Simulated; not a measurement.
# Nb2B3C: what a guessed cell relaxes into, part 3 of 4

The task: take a trial cell of Nb2B3C to zero force and stress.

DFT PBE, scalar-relativistic, plane waves, PAW.

## (8) A loose first relaxation (after the kick)

input.yaml: that of step 7 with these lines changed.

```diff
@@ -31 +31,6 @@
   eigenvalues: true
+relax:
+  adjacent_minimum: "off"
+  f_tol: 0.04
+  max_steps: 70
+  cell: { stress_tol: 0.4 }
```

On the command line:

```sh
$ dft run input.yaml --threads 1 --pin off --max-ram 2560MiB --backend cpu --events-out ev --progress --plain --runs-dir out
```

Output:

```text
Warning: RAYON_NUM_THREADS=1 ignored (pool sized by the plan → 1); use --threads N
[... 10 set-up lines as earlier in the session ...]
Crystal: 12 atoms, lattice volume = 124.301 Å³
Basis set: ecut = 420 eV, 2421 PW (Γ), exchange–correlation on 48×48×150 points (8 copies of the dense FFT grid, shifted against one another)
Bands: 51, of which v1, the nominal top of the filled ones, is band 39 counted from 1 (38 counted from 0)
Symmetry: 1 space group operations
Space group: P1 (ITA 1), of the structure as read, at distance tolerance 5.0e-5 Å
k-points: 40 of 72 (time reversal used)
[... 10 set-up lines as earlier in the session ...]
SCF iter   1: F=—  HF=-19647.714053 eV  |F-HF|=—  |Δ(HF+E_count)|=         —  Δρ=7.94e-3  dr2=1.18e-1  ethr=1.77e-3  ⟨swp⟩=6.0  Hψ=8287  notcnv=0
preconditioner: auto → Kerker (q_TF=auto, 2.524 Å⁻¹)  [metal: Δε(μ)=0.031 eV  Ē_g=7.707 eV  σ=0.100 eV  W_gap=0.18  n_scr=32 (ndim 8)  ℏωp=22.6 eV  f_vac=0.000  D(μ)=3.98/eV (n_scr^D=30)]
SCF iter   2: F=—  HF=-19647.701787 eV  |F-HF|=—  |Δ(HF+E_count)|=   1.23e-2  Δρ=4.47e-3  dr2=4.69e-2  ethr=1.51e-4  ⟨swp⟩=1.0  Hψ=2360  notcnv=0
SCF iter   3: F=—  HF=-19647.696289 eV  |F-HF|=—  |Δ(HF+E_count)|=   5.50e-3  Δρ=5.66e-4  dr2=2.75e-3  ethr=6.01e-5  ⟨swp⟩=2.3  Hψ=2536  notcnv=0
SCF iter   4: F=—  HF=-19647.696131 eV  |F-HF|=—  |Δ(HF+E_count)|=   1.58e-4  Δρ=1.70e-4  dr2=2.09e-4  ethr=3.52e-6  ⟨swp⟩=1.2  Hψ=1919  notcnv=0
SCF iter   5: F=—  HF=-19647.696120 eV  |F-HF|=—  |Δ(HF+E_count)|=   1.09e-5  Δρ=4.97e-5  dr2=8.70e-6  ethr=2.68e-7  ⟨swp⟩=1.8  Hψ=2008  notcnv=0
SCF iter   6: F=—  HF=-19647.696125 eV  |F-HF|=—  |Δ(HF+E_count)|=   4.75e-6  Δρ=1.44e-5  dr2=4.87e-7  ethr=1.12e-8  ⟨swp⟩=2.1  Hψ=2521  notcnv=0
SCF iter   7: F=-19647.696125 eV  HF=-19647.696125 eV  |F-HF|=1.40e-8  |Δ(HF+E_count)|=   3.63e-9  Δρ=3.58e-6  dr2=3.26e-8  ethr=1.28e-10  ⟨swp⟩=9.9  Hψ=7958  notcnv=0
SCF 1 converged in 7 iterations: F = -19647.696125 eV  dr2 = 3.26e-8
relax step   1: F+E_penalty+E_count = -19647.69612512 eV  Δ(F+E_penalty+E_count) = +0.000e0 eV  max|allowed force component| = 1.022e0 eV/Å  Δτ_max = 0.0000 Å  P = +0.260 GPa  Ω = 124.301 Å³  (7 SCF iters, dr2 threshold 1.00e-7 eV, accepted)
Crystal: 12 atoms, lattice volume = 123.926 Å³
Basis set: ecut = 420 eV, 2411 PW (Γ), exchange–correlation on 48×48×150 points (8 copies of the dense FFT grid, shifted against one another)
[... 2 set-up lines as earlier in the session ...]
iter 1 solved again at ethr=5.97e-5 eV; its pass at ethr=3.10e-3 eV (dr2=4.66e-2 eV) is discarded
SCF iter   1: F=—  HF=-19647.794397 eV  |F-HF|=—  |Δ(HF+E_count)|=         —  Δρ=6.69e-3  dr2=4.70e-2  ethr=5.97e-5  ⟨swp⟩=1.6  Hψ=9608  notcnv=0
preconditioner: auto → Kerker (q_TF=auto, 2.526 Å⁻¹)  [metal: Δε(μ)=0.050 eV  Ē_g=7.689 eV  σ=0.100 eV  W_gap=0.27  n_scr=30 (ndim 8)  ℏωp=22.6 eV  f_vac=0.000  D(μ)=3.44/eV (n_scr^D=24)]
SCF iter   2: F=—  HF=-19647.786049 eV  |F-HF|=—  |Δ(HF+E_count)|=   8.35e-3  Δρ=3.81e-3  dr2=1.65e-2  ethr=5.97e-5  ⟨swp⟩=1.1  Hψ=2046  notcnv=0
SCF iter   3: F=—  HF=-19647.781390 eV  |F-HF|=—  |Δ(HF+E_count)|=   4.66e-3  Δρ=3.95e-4  dr2=2.13e-4  ethr=2.12e-5  ⟨swp⟩=2.0  Hψ=2934  notcnv=0
SCF iter   4: F=—  HF=-19647.781384 eV  |F-HF|=—  |Δ(HF+E_count)|=   5.81e-6  Δρ=1.12e-4  dr2=1.22e-5  ethr=2.74e-7  ⟨swp⟩=2.0  Hψ=2930  notcnv=0
iter 5 did not close the SCF: its close was put off for the readings that it lacked (scf_convergence_deferred on its scf_iter line)
SCF iter   5: F=-19647.781384 eV  HF=-19647.781385 eV  |F-HF|=5.28e-7  |Δ(HF+E_count)|=   9.85e-7  Δρ=1.73e-5  dr2=9.52e-7  ethr=1.56e-8  ⟨swp⟩=2.2  Hψ=2811  notcnv=0
SCF iter   6: F=-19647.781385 eV  HF=-19647.781385 eV  |F-HF|=8.43e-8  |Δ(HF+E_count)|=   4.86e-8  Δρ=5.45e-6  dr2=1.24e-7  ethr=1.22e-9  ⟨swp⟩=4.4  Hψ=7454  notcnv=0
SCF 2 converged in 6 iterations: F = -19647.781385 eV  dr2 = 1.24e-7
relax step   2: F+E_penalty+E_count = -19647.78138467 eV  Δ(F+E_penalty+E_count) = -8.526e-2 eV  max|allowed force component| = 3.709e-1 eV/Å  Δτ_max = 0.0776 Å  P = +0.494 GPa  Ω = 123.926 Å³  energy of the carried Pulay correction = +5.028e-4 eV  (6 SCF iters, dr2 threshold 1.20e-6 eV, accepted)
Crystal: 12 atoms, lattice volume = 124.482 Å³
Basis set: ecut = 420 eV, 2413 PW (Γ), exchange–correlation on 48×48×150 points (8 copies of the dense FFT grid, shifted against one another)
iter 1 solved again at ethr=4.53e-5 eV; its pass at ethr=3.10e-3 eV (dr2=3.54e-2 eV) is discarded
SCF iter   1: F=—  HF=-19647.813514 eV  |F-HF|=—  |Δ(HF+E_count)|=         —  Δρ=3.59e-3  dr2=3.64e-2  ethr=4.53e-5  ⟨swp⟩=1.0  Hψ=9455  notcnv=0
preconditioner: auto → Kerker (q_TF=auto, 2.524 Å⁻¹)  [metal: Δε(μ)=0.048 eV  Ē_g=7.678 eV  σ=0.100 eV  W_gap=0.27  n_scr=30 (ndim 8)  ℏωp=22.6 eV  f_vac=0.000  D(μ)=3.41/eV (n_scr^D=22)]
SCF iter   2: F=—  HF=-19647.810300 eV  |F-HF|=—  |Δ(HF+E_count)|=   3.21e-3  Δρ=2.02e-3  dr2=1.45e-2  ethr=4.53e-5  ⟨swp⟩=1.0  Hψ=2040  notcnv=0
SCF iter   3: F=—  HF=-19647.808437 eV  |F-HF|=—  |Δ(HF+E_count)|=   1.86e-3  Δρ=2.41e-4  dr2=4.23e-4  ethr=1.85e-5  ⟨swp⟩=2.0  Hψ=2478  notcnv=0
SCF iter   4: F=—  HF=-19647.808410 eV  |F-HF|=—  |Δ(HF+E_count)|=   2.72e-5  Δρ=8.72e-5  dr2=3.04e-5  ethr=5.43e-7  ⟨swp⟩=1.6  Hψ=2203  notcnv=0
SCF iter   5: F=—  HF=-19647.808407 eV  |F-HF|=—  |Δ(HF+E_count)|=   2.98e-6  Δρ=2.22e-5  dr2=1.47e-6  ethr=3.89e-8  ⟨swp⟩=1.9  Hψ=2435  notcnv=0
SCF iter   6: F=-19647.808407 eV  HF=-19647.808407 eV  |F-HF|=4.77e-8  |Δ(HF+E_count)|=   7.34e-8  Δρ=6.18e-6  dr2=9.63e-8  ethr=1.54e-9  ⟨swp⟩=6.2  Hψ=7573  notcnv=0
SCF 3 converged in 6 iterations: F = -19647.808407 eV  dr2 = 9.63e-8
relax step   3: F+E_penalty+E_count = -19647.80840675 eV  Δ(F+E_penalty+E_count) = -2.702e-2 eV  max|allowed force component| = 3.357e-1 eV/Å  Δτ_max = 0.0315 Å  P = -0.366 GPa  Ω = 124.482 Å³  energy of the carried Pulay correction = -2.415e-4 eV  (6 SCF iters, dr2 threshold 1.20e-6 eV, accepted)
[... from here on, the SCF cycles and remarks between the steps are left out ...]
relax step   4: F+E_penalty+E_count = -19647.79277172 eV  Δ(F+E_penalty+E_count) = +1.564e-2 eV  max|allowed force component| = 4.528e-1 eV/Å  Δτ_max = 0.0519 Å  P = -0.930 GPa  Ω = 124.736 Å³  energy of the carried Pulay correction = -5.803e-4 eV  (6 SCF iters, dr2 threshold 1.20e-6 eV, rejected (line search))
relax step   5: F+E_penalty+E_count = -19647.81993843 eV  Δ(F+E_penalty+E_count) = -1.153e-2 eV  max|allowed force component| = 2.253e-1 eV/Å  Δτ_max = 0.0253 Å  P = +0.063 GPa  Ω = 124.256 Å³  energy of the carried Pulay correction = +6.058e-5 eV  (8 SCF iters, accepted)
relax step   6: F+E_penalty+E_count = -19647.82252766 eV  Δ(F+E_penalty+E_count) = -2.589e-3 eV  max|allowed force component| = 1.799e-1 eV/Å  Δτ_max = 0.1000 Å  P = +0.064 GPa  Ω = 124.044 Å³  energy of the carried Pulay correction = +3.445e-4 eV  (6 SCF iters, dr2 threshold 1.20e-6 eV, accepted)
relax step   7: F+E_penalty+E_count = -19647.83503423 eV  Δ(F+E_penalty+E_count) = -1.251e-2 eV  max|allowed force component| = 3.080e-1 eV/Å  Δτ_max = 0.1500 Å  P = -0.089 GPa  Ω = 124.259 Å³  energy of the carried Pulay correction = +5.636e-5 eV  (6 SCF iters, dr2 threshold 1.20e-6 eV, accepted)
relax step   8: F+E_penalty+E_count = -19647.84439472 eV  Δ(F+E_penalty+E_count) = -9.360e-3 eV  max|allowed force component| = 1.225e-1 eV/Å  Δτ_max = 0.0473 Å  P = +0.090 GPa  Ω = 124.097 Å³  energy of the carried Pulay correction = +2.735e-4 eV  (6 SCF iters, dr2 threshold 1.20e-6 eV, accepted)
relax step   9: F+E_penalty+E_count = -19647.84539979 eV  Δ(F+E_penalty+E_count) = -1.005e-3 eV  max|allowed force component| = 8.446e-2 eV/Å  Δτ_max = 0.0540 Å  P = +0.036 GPa  Ω = 124.057 Å³  energy of the carried Pulay correction = +3.271e-4 eV  (6 SCF iters, dr2 threshold 9.38e-7 eV, accepted)
relax step  10: F+E_penalty+E_count = -19647.84798220 eV  Δ(F+E_penalty+E_count) = -2.582e-3 eV  max|allowed force component| = 1.137e-1 eV/Å  Δτ_max = 0.0511 Å  P = -0.312 GPa  Ω = 124.145 Å³  energy of the carried Pulay correction = +2.091e-4 eV  (6 SCF iters, dr2 threshold 6.54e-7 eV, accepted)
relax step  11: F+E_penalty+E_count = -19647.85060718 eV  Δ(F+E_penalty+E_count) = -2.625e-3 eV  max|allowed force component| = 7.967e-2 eV/Å  Δτ_max = 0.0391 Å  P = -0.159 GPa  Ω = 123.950 Å³  energy of the carried Pulay correction = +4.708e-4 eV  (6 SCF iters, dr2 threshold 1.12e-6 eV, accepted)
relax step  12: F+E_penalty+E_count = -19647.91119230 eV  Δ(F+E_penalty+E_count) = -6.059e-2 eV  max|allowed force component| = 4.189e-1 eV/Å  Δτ_max = 0.1976 Å  P = +0.421 GPa  Ω = 123.067 Å³  energy of the carried Pulay correction = +1.658e-3 eV  (6 SCF iters, dr2 threshold 5.60e-7 eV, accepted)
relax step  13: F+E_penalty+E_count = -19648.06960714 eV  Δ(F+E_penalty+E_count) = -1.584e-1 eV  max|allowed force component| = 6.640e-1 eV/Å  Δτ_max = 0.1991 Å  P = +0.752 GPa  Ω = 122.533 Å³  energy of the carried Pulay correction = +2.381e-3 eV  (6 SCF iters, dr2 threshold 1.20e-6 eV, accepted)
relax step  14: F+E_penalty+E_count = -19647.73066731 eV  Δ(F+E_penalty+E_count) = +3.389e-1 eV  max|allowed force component| = 3.484e0 eV/Å  Δτ_max = 0.1946 Å  P = +4.323 GPa  Ω = 122.306 Å³  energy of the carried Pulay correction = +2.690e-3 eV  (7 SCF iters, dr2 threshold 1.20e-6 eV, rejected (line search))
relax step  15: F+E_penalty+E_count = -19648.14789479 eV  Δ(F+E_penalty+E_count) = -7.829e-2 eV  max|allowed force component| = 2.584e-1 eV/Å  Δτ_max = 0.0973 Å  P = -0.614 GPa  Ω = 123.499 Å³  energy of the carried Pulay correction = +1.077e-3 eV  (8 SCF iters, accepted)
relax step  16: F+E_penalty+E_count = -19648.10646652 eV  Δ(F+E_penalty+E_count) = +4.143e-2 eV  max|allowed force component| = 4.356e-1 eV/Å  Δτ_max = 0.0994 Å  P = +1.695 GPa  Ω = 122.474 Å³  energy of the carried Pulay correction = +2.461e-3 eV  (6 SCF iters, dr2 threshold 1.20e-6 eV, rejected (line search))
relax step  17: F+E_penalty+E_count = -19648.14684190 eV  Δ(F+E_penalty+E_count) = +1.053e-3 eV  max|allowed force component| = 4.153e-1 eV/Å  Δτ_max = 0.0444 Å  P = -0.600 GPa  Ω = 123.614 Å³  energy of the carried Pulay correction = +9.217e-4 eV  (8 SCF iters, rejected (line search))
relax step  18: F+E_penalty+E_count = -19648.16183199 eV  Δ(F+E_penalty+E_count) = -1.394e-2 eV  max|allowed force component| = 8.197e-2 eV/Å  Δτ_max = 0.0222 Å  P = -0.144 GPa  Ω = 123.229 Å³  energy of the carried Pulay correction = +1.440e-3 eV  (7 SCF iters, accepted)
relax step  19: F+E_penalty+E_count = -19648.16286401 eV  Δ(F+E_penalty+E_count) = -1.032e-3 eV  max|allowed force component| = 1.132e-2 eV/Å  Δτ_max = 0.0082 Å  P = -0.014 GPa  Ω = 123.179 Å³  energy of the carried Pulay correction = +1.507e-3 eV  (6 SCF iters, dr2 threshold 6.65e-7 eV, accepted)
[... 1 set-up line as earlier in the session ...]
iter 1 solved again at ethr=2.43e-8 eV; its pass at ethr=3.10e-3 eV (dr2=1.89e-5 eV) is discarded
SCF iter   1: F=—  HF=-19648.163803 eV  |F-HF|=—  |Δ(HF+E_count)|=         —  Δρ=1.45e-4  dr2=2.55e-6  ethr=2.43e-8  ⟨swp⟩=3.9  Hψ=13850  notcnv=0
preconditioner: auto → Kerker (q_TF=auto, 2.528 Å⁻¹)  [metal: Δε(μ)=0.016 eV  Ē_g=7.746 eV  σ=0.100 eV  W_gap=0.09  n_scr=30 (ndim 8)  ℏωp=22.7 eV  f_vac=0.000  D(μ)=2.44/eV (n_scr^D=10)]
SCF iter   2: F=—  HF=-19648.163751 eV  |F-HF|=—  |Δ(HF+E_count)|=   5.21e-5  Δρ=7.76e-5  dr2=7.39e-7  ethr=3.26e-9  ⟨swp⟩=2.4  Hψ=3136  notcnv=0
iter 3 did not close the SCF: its close was put off for the readings that it lacked (scf_convergence_deferred on its scf_iter line)
SCF iter   3: F=-19648.163756 eV  HF=-19648.163756 eV  |F-HF|=8.29e-10  |Δ(HF+E_count)|=   4.52e-6  Δρ=2.31e-6  dr2=2.80e-9  ethr=9.47e-10  ⟨swp⟩=2.0  Hψ=2960  notcnv=0
iter 4 did not close the SCF: its close was put off for the readings that it lacked (scf_convergence_deferred on its scf_iter line)
SCF iter   4: F=-19648.163756 eV  HF=-19648.163756 eV  |F-HF|=2.36e-10  |Δ(HF+E_count)|=   2.08e-9  Δρ=4.29e-7  dr2=4.44e-10  ethr=3.60e-12  ⟨swp⟩=2.1  Hψ=3437  notcnv=0
iter 5 did not close the SCF: its close was put off for the readings that it lacked (scf_convergence_deferred on its scf_iter line)
SCF iter   5: F=-19648.163756 eV  HF=-19648.163756 eV  |F-HF|=8.00e-11  |Δ(HF+E_count)|=  2.18e-11  Δρ=1.18e-7  dr2=9.99e-11  ethr=1.00e-12  ⟨swp⟩=1.0  Hψ=2040  notcnv=0
SCF iter   6: F=-19648.163756 eV  HF=-19648.163756 eV  |F-HF|=7.28e-12  |Δ(HF+E_count)|=  7.28e-12  Δρ=3.81e-8  dr2=7.04e-12  ethr=1.00e-12  ⟨swp⟩=2.4  Hψ=4864  notcnv=0
SCF 20 converged in 6 iterations: F = -19648.163756 eV  dr2 = 7.04e-12
relax step  20: F+E_penalty+E_count = -19648.16375587 eV  Δ(F+E_penalty+E_count) = -8.919e-4 eV  max|allowed force component| = 1.065e-2 eV/Å  Δτ_max = 0.0000 Å  P = -0.009 GPa  Ω = 123.179 Å³  stress off target by 1.62e-1 GPa  SCF on the basis re-selected at this cell (its energy is not comparable with the rows above)  (6 SCF iters)
basis re-selected at this cell: Δ(F+E_penalty+E_count) = -8.919e-4 eV, ΔP = +0.005 GPa vs the last step (what re-selecting the basis moved, of the pressure what is left beyond the Pulay correction that the steps carried, after the strain that the cell walked since its last selection, with what the two solves' SCF thresholds leave and, on support functions, any second-order correction that the steps lacked; it is no measure of the basis error at this ecutwfc). This SCF's stress stands 1.62e-1 GPa from its target on what of the cell is left free (relax.cell.stress_tol is 4.00e-1 GPa) and its largest allowed force component is 1.06e-2 eV/Å (relax.f_tol is 4.00e-2 eV/Å): within both
SCF converged after 6 iterations
Free energy (F): -19648.163756 eV
Harris-Foulkes:  -19648.163756 eV  (|F-HF|=7.28e-12)
Internal energy: -19648.151556 eV  (E = F + TS)
E sigma→0 (E₀):  -19648.157656 eV
Entropy (-TS):   -0.012199 eV (-1.017 meV/atom)
Fermi energy:    15.478116 eV
--- Per-component energies (eV) ---
  E_band       = -233.241066
  E_kinetic    = 2053.327301
  E_local      = -3429.219607  (includes V_loc(G=0)·N_el)
  E_nonlocal   = 595.357293
  E_hartree    = 1104.213765
  E_xc         = -995.144666
  E_vxc        = -1205.416383  (∫ρ·V_xc dr)
  E_paw        = -12960.997413  (= ΣΔE_a)
  E_vpaw       = -455.717276  (= ΣTr[D̂ρ^β])
  E_aug_tail   = 0.000024  (compensation charges beyond the density's cutoff)
  E_ewald      = -6015.688253
  E_smearing   = -0.012199  (= −TS)
  E_closure    = 0.000000  (closes the sum)
  Σ components = -19648.163756   (vs F -19648.163756, Δ=0.00e0)
--- Forces (eV/Å), atoms counted from 1 ---
  atom   1  Nb    -0.00699968    -0.00193507    -0.00054203
  atom   2  Nb     0.00008936     0.00349936     0.00219431
  atom   3  Nb     0.00447981     0.00185087     0.00735924
  atom   4  Nb    -0.00726737    -0.00553751    -0.00415059
  atom   5  B     -0.00372833    -0.00333929    -0.00951868
  atom   6  B      0.00366086     0.00106712    -0.00656883
  atom   7  B      0.00360855     0.00226375     0.00731077
  atom   8  B      0.00164487    -0.00371399     0.00621356
  atom   9  B      0.00117623    -0.01002146    -0.00014454
  atom  10  B     -0.00754252    -0.00399092    -0.01064543
  atom  11  C      0.00997031     0.00970955     0.00936491
  atom  12  C      0.00090762     0.01014765    -0.00087210
  max |Σ_I F_I| component: 5.99e-7 eV/Å
--- Stress (GPa, compression-positive) ---
       -0.154330       0.036434      -0.017710
        0.036434       0.005357      -0.067029
       -0.017710      -0.067029       0.120984
  P = ⅓ Tr σ = -0.0093 GPa (-0.093 kbar)
--- Band table (eV; the first three rows and the last of 40) ---
  k-point 0: bands = ["-39.8176", "-39.6916", "-39.6359", "-39.4672", "-16.0777", "-15.9065", "-15.8809", "-15.8657", "-15.7531", "-15.7458", "-15.7168", "-15.6594", "-15.5756", "-15.4896", "-15.4265", "-15.3541", "-0.2954", "0.7582", "4.9158", "5.8517", "6.6896", "8.0239", "8.9240", "9.8258", "10.4370", "10.5254", "10.5757", "11.0958", "11.3164", "12.4189", "12.6306", "12.9068", "13.4228", "13.7822", "13.9965", "14.5642", "14.8259", "15.0875", "15.4835", "15.6093", "15.7903", "16.0238", "16.1804", "16.3632", "16.7078", "17.0548", "17.1786", "17.5859", "17.7958", "19.0649", "19.2507"]
  k-point 1: bands = ["-39.8176", "-39.6916", "-39.6359", "-39.4672", "-16.0740", "-15.9076", "-15.8923", "-15.8658", "-15.7525", "-15.7387", "-15.7197", "-15.6430", "-15.5873", "-15.4901", "-15.4266", "-15.3541", "-0.2904", "0.7474", "5.0121", "5.7218", "6.7080", "8.0718", "8.8642", "9.8562", "10.4069", "10.5346", "10.6902", "10.8815", "11.3784", "12.5398", "12.7036", "12.9802", "13.1714", "13.8017", "14.0775", "14.6204", "14.8840", "15.0602", "15.4647", "15.5243", "15.7621", "16.0369", "16.1494", "16.4493", "16.5777", "16.9659", "17.2252", "17.5039", "17.8153", "18.9190", "19.4134"]
  k-point 2: bands = ["-39.8135", "-39.6880", "-39.6352", "-39.4662", "-16.0824", "-15.9577", "-15.8909", "-15.8595", "-15.7929", "-15.7515", "-15.7439", "-15.6457", "-15.5648", "-15.4882", "-15.4516", "-15.3542", "-0.1032", "0.8834", "5.2468", "5.6766", "6.0864", "8.1852", "9.1265", "9.8587", "10.1046", "10.6822", "10.7806", "11.2019", "11.7152", "11.8752", "12.4399", "12.8880", "13.1254", "13.6024", "14.0018", "14.1996", "14.7062", "14.7684", "15.0204", "15.1861", "15.4330", "15.8676", "16.0659", "16.4037", "16.9134", "17.4168", "17.6680", "18.4939", "18.8920", "19.1033", "19.3068"]
  k-point 39: bands = ["-39.7651", "-39.6416", "-39.6008", "-39.4301", "-16.3161", "-16.1784", "-16.0348", "-15.9420", "-15.8914", "-15.8702", "-15.7874", "-15.6988", "-15.6598", "-15.6557", "-15.6367", "-15.5198", "1.0627", "2.6302", "4.0254", "5.0797", "6.4726", "7.4818", "8.9869", "9.3611", "9.4869", "10.0696", "10.4134", "10.7296", "11.0838", "11.9164", "12.5590", "12.7549", "13.0133", "13.0629", "13.2171", "13.5566", "14.2975", "14.5238", "15.8347", "16.0783", "17.3111", "17.4330", "17.8959", "17.9099", "18.2540", "18.5745", "18.7334", "19.0415", "19.1450", "19.2432", "19.4437"]
--- Relaxed structure (19 steps of the walk, 15 accepted, 1 SCFs on fresh bases) ---
  F+E_penalty+E_count = -19648.16375587 eV   max|allowed force component| = 1.065e-2 eV/Å   (the final SCF, on the basis selected at the relaxed cell)
  cell:  # Å, volume = 123.1790 Å³
    - [3.1684506438171445, 0.003952631760347747, -0.03175519963944258]
    - [-0.01114133616902361, 3.505524015914362, -0.039164971102123455]
    - [-0.6096056310704825, -1.2801971340013578, 11.11053713908241]
  atoms:
    - { symbol: Nb, position: [0.8491264702211098, 0.27945807313445586, 0.6472385213986761] }
    - { symbol: Nb, position: [0.2273574938326092, 0.5876683727414271, 0.1673999320051759] }
    - { symbol: Nb, position: [0.36903029630712136, 0.8736085570456472, 0.8341088330471603] }
    - { symbol: Nb, position: [0.7788675145097104, 0.1662246904761751, 0.3554474414652952] }
    - { symbol: B, position: [0.8970414038347834, 0.3775719983037865, 0.858877301679996] }
    - { symbol: B, position: [0.27817414333934376, 0.682427564783683, 0.3804856206494768] }
    - { symbol: B, position: [0.33750827672404937, 0.7784117039545098, 0.6256011028697466] }
    - { symbol: B, position: [0.7344804782606139, 0.08520849188140742, 0.14494044762397204] }
    - { symbol: B, position: [0.311460797722618, 0.4410724961735115, 0.5024102851669509] }
    - { symbol: B, position: [0.6921899513136358, 0.3005383899215925, 0.011790157199519969] }
    - { symbol: C, position: [0.21629077644027056, 0.4376587530721345, 0.9685646257148876] }
    - { symbol: C, position: [0.30847239739413357, 0.9901509085116689, 0.5031357312791417] }
```

Run time: 7.7 min. Hardware: 1 thread of Intel Xeon at 2.70GHz, shared host; peak memory 0.51 GiB.

The steps of the relaxation:

```
step  energy from step 1 (eV/cell)  largest force component (eV/Å)  pressure (GPa)  volume (Å³)
   1                        0.0000                          1.0219            0.26       124.30
   2                       -0.0853                          0.3709            0.49       123.93
   3                       -0.1123                          0.3357           -0.37       124.48
   4                       -0.0966                          0.4528           -0.93       124.74
   5                       -0.1238                          0.2253            0.06       124.26
   6                       -0.1264                          0.1799            0.06       124.04
   7                       -0.1389                          0.3080           -0.09       124.26
   8                       -0.1483                          0.1225            0.09       124.10
   9                       -0.1493                          0.0845            0.04       124.06
  10                       -0.1519                          0.1137           -0.31       124.15
  11                       -0.1545                          0.0797           -0.16       123.95
  12                       -0.2151                          0.4189            0.42       123.07
  13                       -0.3735                          0.6640            0.75       122.53
  14                       -0.0345                          3.4837            4.32       122.31
  15                       -0.4518                          0.2584           -0.61       123.50
  16                       -0.4103                          0.4356            1.70       122.47
  17                       -0.4507                          0.4153           -0.60       123.61
  18                       -0.4657                          0.0820           -0.14       123.23
  19                       -0.4667                          0.0113           -0.01       123.18
  20                       -0.4676                          0.0106           -0.01       123.18
```

Step 1 is the start. Step 20 repeats the geometry before it on a plane-wave basis chosen anew for that cell, so its energy need not be comparable with the rows above. Steps 4, 14, 16, 17 were tried and not accepted.

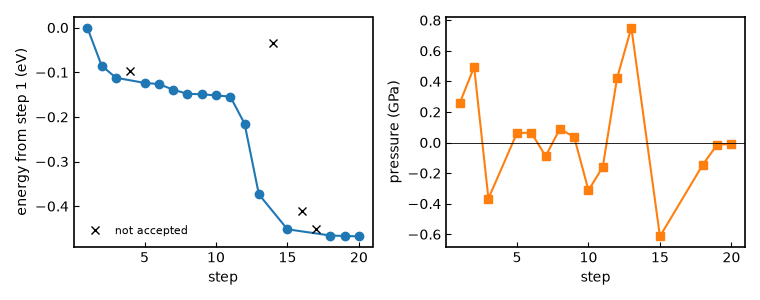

Energy and pressure along the relaxation.

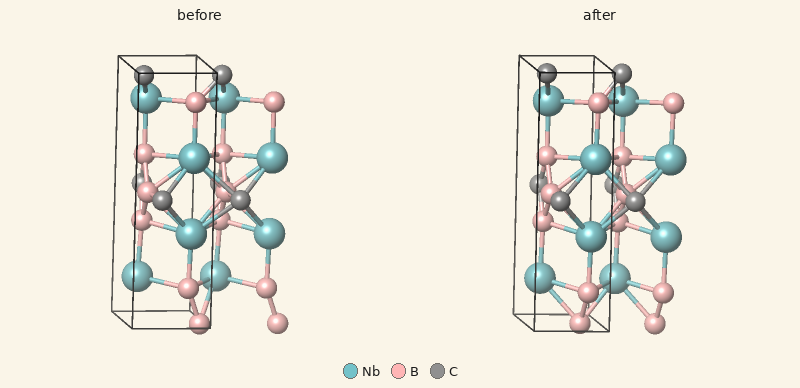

The structure before (left) and after (right) the relaxation, drawn at the same scale.

|  | before | after | change |
| --- | --- | --- | --- |
| a (Å) | 3.301 | 3.169 | -4.0 % |
| b (Å) | 3.443 | 3.506 | +1.8 % |
| c (Å) | 11.009 | 11.201 | +1.7 % |
| α (°) | 95.90 | 97.19 | +1.3 % |
| β (°) | 92.73 | 93.70 | +1.0 % |
| γ (°) | 90.26 | 90.10 | -0.2 % |
| volume (Å³/atom) | 10.36 | 10.26 | -0.9 % |
| shortest distance (Å) | 1.506 | 1.533 | +1.8 % |
| space group (0.01 Å) | P1 | P1 | same |

(Continued in part 4 of 4.)
